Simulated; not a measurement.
**C2H3Cl2In: single points with varied inputs**

How do the results and run time of C2H3Cl2In respond when the settings are drawn wide?

Computed with an electronic-structure code, Gaussian basis. Level: the settings change from run to run.

1 further run of the same task is left out (for a known fault of the program).

### Step 1. The molecule

An earlier PBE0-D4 in a triple-zeta def2 set relaxation fixed the geometry. In takes a core potential in def2 sets; no spin-orbit term is included.

SMILES `C=[CH][In]([Cl])[Cl]`, 8 atoms, charge 0, spin multiplicity 1.

Atoms are counted from 1 here; the program's logs count them from 0.

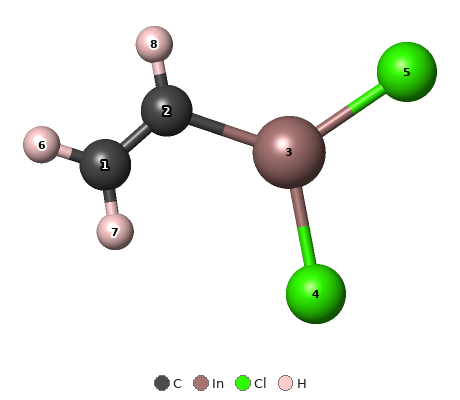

The geometry (carbon dark grey, indium brown, chlorine green, hydrogen pink); atoms are numbered from 1 in the order of the file.

### Step 2. SVWN5/def2-SVPD

Set apart from the defaults: coordinates scaled by 0.92, a point charge of 0.50 e beside it, high accuracy.

in.yaml reads:

```yaml
crystal:
  periodic: [false, false, false]
  atoms:
    - {symbol: C, position_ang: [-0.201969, -0.913326, 1.073268]}
    - {symbol: C, position_ang: [0.285486, 0.147901, 0.713685]}
    - {symbol: In, position_ang: [0.091235, 0.738878, -1.122055]}
    - {symbol: Cl, position_ang: [-0.984548, -0.481574, -2.509520]}
    - {symbol: Cl, position_ang: [0.844521, 2.533493, -1.987254]}
    - {symbol: H, position_ang: [-0.111920, -1.234746, 2.016939]}
    - {symbol: H, position_ang: [-0.710521, -1.510318, 0.453979]}
    - {symbol: H, position_ang: [0.787707, 0.719691, 1.360967]}
basis:
  gaussian: {orbitals: def2-SVPD, point_charges: [{charge: 0.50, position_ang: [5.657, -0.311, 0.620]}]}
hamiltonian: {xc: {name: SVWN5}}
accuracy: high
```

Started as:

```
> dft run in.yaml --threads 4 --pin off --events-out ev --progress --plain --max-ram 10444MiB
```

Log:

```text
Functional definition: SVWN5
  name "SVWN5"
  cite "Dirac, Proc. Camb. Phil. Soc. 26, 376 (1930) doi:10.1017/S0305004100016108"
  cite "Slater, Phys. Rev. 81, 385 (1951) doi:10.1103/PhysRev.81.385"
  cite "Vosko, Wilk & Nusair, Can. J. Phys. 58, 1200 (1980) doi:10.1139/p80-159"
  exchange = slater_x
  correlation = vwn5_c
3044 factors; integrals over basis functions are off by at most 3.7e-9 eV
mean field evaluation 1: about -32211.7411 eV, gradient 6.8e1 eV
mean field evaluation 2: about -32166.3031 eV, gradient 1.3e2 eV
mean field evaluation 4: about -32223.1878 eV, gradient 1.4e1 eV
mean field evaluation 8: about -32223.6656 eV, gradient 8.1e-2 eV
mean field evaluation 16: about -32223.6683 eV, gradient 1.2e-4 eV
mean field -32223.66825652 eV, -1184.1979664401 hartree, gradient 4.1e-8 eV, S^2 0.000000; 0 other end points of the search recorded, 0 dependent functions left out
reference -32223.66826118 eV, -1184.1979666114 hartree; 35, 35 occupied and 115, 115 virtual orbitals, 3044 factors
Total energy: -32223.66826118 eV, -1184.1979666114 hartree
```

It took 3.5 s on 4 threads of Arm Neoverse V2, shared host; peak memory 0.59 GiB.

### Step 3. wB97X-V/def2-TZVP

Set apart from the defaults: charge +1, multiplicity 2, atoms shaken by 0.08 Å, the search for lower states set to full.

in.yaml reads:

```yaml
crystal:
  periodic: [false, false, false]
  atoms:
    - {symbol: C, position_ang: [-0.087714, -0.997130, 1.184095]}
    - {symbol: C, position_ang: [0.355504, 0.179683, 0.821308]}
    - {symbol: In, position_ang: [0.047769, 0.766091, -1.128301]}
    - {symbol: Cl, position_ang: [-1.046315, -0.530429, -2.757795]}
    - {symbol: Cl, position_ang: [0.778279, 2.985877, -2.157241]}
    - {symbol: H, position_ang: [-0.227323, -1.349841, 2.241394]}
    - {symbol: H, position_ang: [-0.927577, -1.646615, 0.459591]}
    - {symbol: H, position_ang: [0.770983, 0.800065, 1.477513]}
basis:
  gaussian: {orbitals: def2-TZVP}
total_charge: 1
magnetization: {spin_polarized: true, initial_magnetization: 1}
hamiltonian: {xc: {name: wB97X-V}}
scf: {lower_state_search: full}
output: {forces: true}
```

Launched as before.

Log:

```text
Functional definition: wB97X-V
  name "wB97X-V"
  cite "Mardirossian & Head-Gordon, Phys. Chem. Chem. Phys. 16, 9904 (2014) doi:10.1039/C3CP54374A"
  cite "Becke, J. Chem. Phys. 107, 8554 (1997) doi:10.1063/1.475007"
  cite "Vydrov & Van Voorhis, J. Chem. Phys. 133, 244103 (2010) doi:10.1063/1.3521275"
  parameter omega = 0.3/bohr
  parameter cx = 0.167
  parameter cx1 = 0.603
  parameter cx2 = 1.194
  parameter css0 = 0.556
  parameter css1 = -0.257
  parameter cos0 = 1.219
  parameter cos1 = -1.850
  parameter b = 6.0
  parameter c = 0.01
  exchange = spin_sum(e_x_unif_sr(omega)*poly(b97_u_x, 1 - cx, cx1, cx2)) + cx*exact_x_sr(omega) + exact_x_lr(omega)
  correlation = spin_sum(e_c_pw_same_spin*poly(b97_u_same, css0, css1))
      + integral(e_c_pw_opposite_spin*poly(b97_u_opposite, cos0, cos1)) + vv10(b, c)
1470 factors; their error is unknown
305 factors; integrals over basis functions are off by at most 3.2e-5 eV
mean field evaluation 1: about -32323.2480 eV, gradient 3.4e1 eV
mean field evaluation 2: about -32325.9730 eV, gradient 2.6e1 eV
mean field evaluation 4: about -32328.7762 eV, gradient 1.2e0 eV
mean field evaluation 8: about -32328.8650 eV, gradient 5.2e-1 eV
mean field evaluation 16: about -32328.9611 eV, gradient 2.4e-1 eV
mean field evaluation 32: about -32329.0373 eV, gradient 9.6e-4 eV
mean field evaluation 64: about -32329.0373 eV, gradient 8.6e-6 eV
mean field evaluation 96: about -32328.8412 eV, gradient 8.9e-2 eV
mean field -32329.03726397 eV, -1188.0702060425 hartree, gradient 6.8e-7 eV, S^2 0.754115; 8 other end points of the search recorded, 0 dependent functions left out
the calculation of the forces begins
reference -32329.03726180 eV, -1188.0702059626 hartree; 35, 34 occupied and 169, 170 virtual orbitals, 1470 factors
Total energy: -32329.03726180 eV, -1188.0702059626 hartree
Atom 0 at    -0.087714    -0.997130     1.184095 Å, force    -4.970189    -2.861246    -1.116481 eV/Å
Atom 1 at     0.355504     0.179683     0.821308 Å, force    -0.843172    -1.523917    -1.864752 eV/Å
Atom 2 at     0.047769     0.766091    -1.128301 Å, force    -0.847792    -1.264698    -1.161671 eV/Å
Atom 3 at    -1.046315    -0.530429    -2.757795 Å, force     0.647262     0.980756     0.680840 eV/Å
Atom 4 at     0.778279     2.985877    -2.157241 Å, force    -0.024166    -0.005086    -0.063009 eV/Å
Atom 5 at    -0.227323    -1.349841     2.241394 Å, force     0.927583     0.402682    -0.904770 eV/Å
Atom 6 at    -0.927577    -1.646615     0.459591 Å, force     3.073296     1.627073     1.820137 eV/Å
Atom 7 at     0.770983     0.800065     1.477513 Å, force     2.037178     2.644436     2.609707 eV/Å
Dipole moment:     0.357473     0.608123     0.559399 e Å
```

Wall time 76 s (4 threads of Arm Neoverse V2, shared host); peak memory 1.5 GiB.

Largest force 5.843 eV/Å, ⟨S²⟩ 0.754.

### Step 4. r2SCANh/def2-TZVPP

This run has unrestricted orbitals, atoms shaken by 0.15 Å, D3(BJ) with three-body dispersion, relativity set to none.

in.yaml reads:

```yaml
crystal:
  periodic: [false, false, false]
  atoms:
    - {symbol: C, position_ang: [-0.356280, -1.154151, 1.224296]}
    - {symbol: C, position_ang: [0.465696, 0.401493, 0.668196]}
    - {symbol: In, position_ang: [0.083198, 0.698504, -1.165141]}
    - {symbol: Cl, position_ang: [-1.072458, -0.405801, -2.764331]}
    - {symbol: Cl, position_ang: [0.870536, 2.705631, -2.152522]}
    - {symbol: H, position_ang: [-0.066136, -1.452568, 2.351564]}
    - {symbol: H, position_ang: [-0.669269, -1.469425, 0.406931]}
    - {symbol: H, position_ang: [0.697047, 0.987422, 1.485837]}
basis:
  gaussian: {orbitals: def2-TZVPP}
magnetization: {spin_polarized: true, initial_magnetization: 0}
hamiltonian: {xc: {name: r2SCANh}, dispersion: d3bjatm, pseudopotentials: {relativity: none}}
```

The command is unchanged.

Log:

```text
Functional definition: r2SCANh
  name "r2SCANh"
  cite "Bursch, Neugebauer, Ehlert & Grimme, J. Chem. Phys. 156, 134105 (2022) doi:10.1063/5.0086040"
  cite "Furness, Kaplan, Ning, Perdew & Sun, J. Phys. Chem. Lett. 11, 8208 (2020) doi:10.1021/acs.jpclett.0c02405"
  cite "Furness, Kaplan, Ning, Perdew & Sun, J. Phys. Chem. Lett. 11, 9248 (2020) doi:10.1021/acs.jpclett.0c03077"
  parent r2scan
  parameter a = 0.1
  parameter k0 = 0.174
  parameter k1 = 0.065
  parameter a1 = 4.9479
  exchange = (1 - a)*r2scan_x(k0 = k0, k1 = k1, a1 = a1) + a*exact_x
  correlation = r2scan_c
1513 factors; their error is unknown
mean field evaluation 1: about -32333.8064 eV, gradient 3.4e1 eV
mean field evaluation 2: about -32328.2324 eV, gradient 4.5e1 eV
mean field evaluation 4: about -32339.1573 eV, gradient 5.8e0 eV
mean field evaluation 8: about -32339.3356 eV, gradient 2.4e-1 eV
mean field evaluation 16: about -32339.3609 eV, gradient 4.6e-4 eV
mean field evaluation 32: about -32339.3478 eV, gradient 7.0e0 eV
mean field -32339.61618309 eV, -1188.4589741495 hartree, gradient 2.6e-5 eV, S^2 0.588490; 3 other end points of the search recorded, 0 dependent functions left out
reference -32339.61620147 eV, -1188.4589748247 hartree; 35, 35 occupied and 203, 203 virtual orbitals, 1513 factors
Total energy: -32339.68373490 eV, -1188.4614566326 hartree
```

It took 26 s on 4 threads of Arm Neoverse V2, shared host; peak memory 1.1 GiB.

⟨S²⟩ 0.588. The spin excess of 0.59 shows a contaminated determinant.

### Step 5. B2GP-PLYP/def2-mTZVP

Options: unrestricted orbitals, coordinates scaled by 1.25.

in.yaml reads:

```yaml
crystal:
  periodic: [false, false, false]
  atoms:
    - {symbol: C, position_ang: [-0.274414, -1.240932, 1.458244]}
    - {symbol: C, position_ang: [0.387888, 0.200953, 0.969681]}
    - {symbol: In, position_ang: [0.123960, 1.003910, -1.524531]}
    - {symbol: Cl, position_ang: [-1.337701, -0.654313, -3.409674]}
    - {symbol: Cl, position_ang: [1.147447, 3.442246, -2.700073]}
    - {symbol: H, position_ang: [-0.152066, -1.677643, 2.740407]}
    - {symbol: H, position_ang: [-0.965381, -2.052063, 0.616819]}
    - {symbol: H, position_ang: [1.070255, 0.977841, 1.849140]}
basis:
  gaussian: {orbitals: def2-mTZVP}
magnetization: {spin_polarized: true, initial_magnetization: 0}
hamiltonian: {xc: {name: B2GP-PLYP}}
output: {forces: true}
```

Same command.

Log:

```text
Functional definition: B2GP-PLYP
  name "B2GP-PLYP"
  cite "Karton, Tarnopolsky, Lamère, Schatz & Martin, J. Phys. Chem. A 112, 12868 (2008) doi:10.1021/jp801805p"
  cite "Becke, Phys. Rev. A 38, 3098 (1988) doi:10.1103/PhysRevA.38.3098"
  cite "Lee, Yang & Parr, Phys. Rev. B 37, 785 (1988) doi:10.1103/PhysRevB.37.785"
  parameter a = 0.65
  parameter c = 0.36
  exchange = (1 - a)*b88_x + a*exact_x
  correlation = (1 - c)*lyp_c + c*(mp2_os + mp2_ss)
1264 factors; integrals over basis functions are off by at most 1.0e-3 eV
mean field evaluation 1: about -32303.1681 eV, gradient 2.1e1 eV
mean field evaluation 2: about -32303.2208 eV, gradient 2.1e1 eV
mean field evaluation 4: about -32306.5595 eV, gradient 4.0e0 eV
mean field evaluation 8: about -32306.6752 eV, gradient 4.7e-1 eV
mean field evaluation 16: about -32306.6774 eV, gradient 1.2e-3 eV
mean field evaluation 32: about -32306.8164 eV, gradient 9.2e-1 eV
mean field evaluation 64: about -32307.1287 eV, gradient 8.4e-3 eV
mean field evaluation 96: about -32306.8742 eV, gradient 1.7e0 eV
mean field evaluation 128: about -32306.6282 eV, gradient 4.8e0 eV
mean field -32307.12869235 eV, -1187.2650808854 hartree, gradient 4.1e-6 eV, S^2 1.016221; 10 other end points of the search recorded, 0 dependent functions left out
16 core orbitals not correlated: weight in the atoms' cores, before any rotation towards them, 1.000 or more for the frozen orbitals, at most 0.000 for the correlated occupied ones
reference -32307.12885159 eV, -1187.2650867375 hartree; 19, 19 occupied and 92, 92 virtual orbitals, 1264 factors
second order -20.28060617 eV of doubles, -0.00000000 eV of singles
the calculation of the forces begins
Total energy: -32314.42986981 eV, -1187.5333942084 hartree
Atom 0 at    -0.274414    -1.240932     1.458244 Å, force     1.005532     2.314583    -0.978762 eV/Å
Atom 1 at     0.387888     0.200953     0.969681 Å, force    -1.126761    -3.515044     2.903526 eV/Å
Atom 2 at     0.123960     1.003910    -1.524531 Å, force    -0.123907    -0.174843    -0.093256 eV/Å
Atom 3 at    -1.337701    -0.654313    -3.409674 Å, force     1.283906     1.446532     1.675315 eV/Å
Atom 4 at     1.147447     3.442246    -2.700073 Å, force    -0.916670    -2.207778     1.099705 eV/Å
Atom 5 at    -0.152066    -1.677643     2.740407 Å, force    -0.316552     1.714818    -4.459268 eV/Å
Atom 6 at    -0.965381    -2.052063     0.616819 Å, force     2.506512     3.030685     2.879345 eV/Å
Atom 7 at     1.070255     0.977841     1.849140 Å, force    -2.312059    -2.608952    -3.026605 eV/Å
Dipole moment:     0.130190    -0.426263     1.289090 e Å
```

Run time: 22 s. Hardware: 4 threads of Arm Neoverse V2, shared host; peak memory 0.64 GiB.

Largest force 4.874 eV/Å, dipole 6.55 D, ⟨S²⟩ 1.016. The spin excess of 1.02 shows a contaminated determinant.

(Continued in part 2 of 2.)
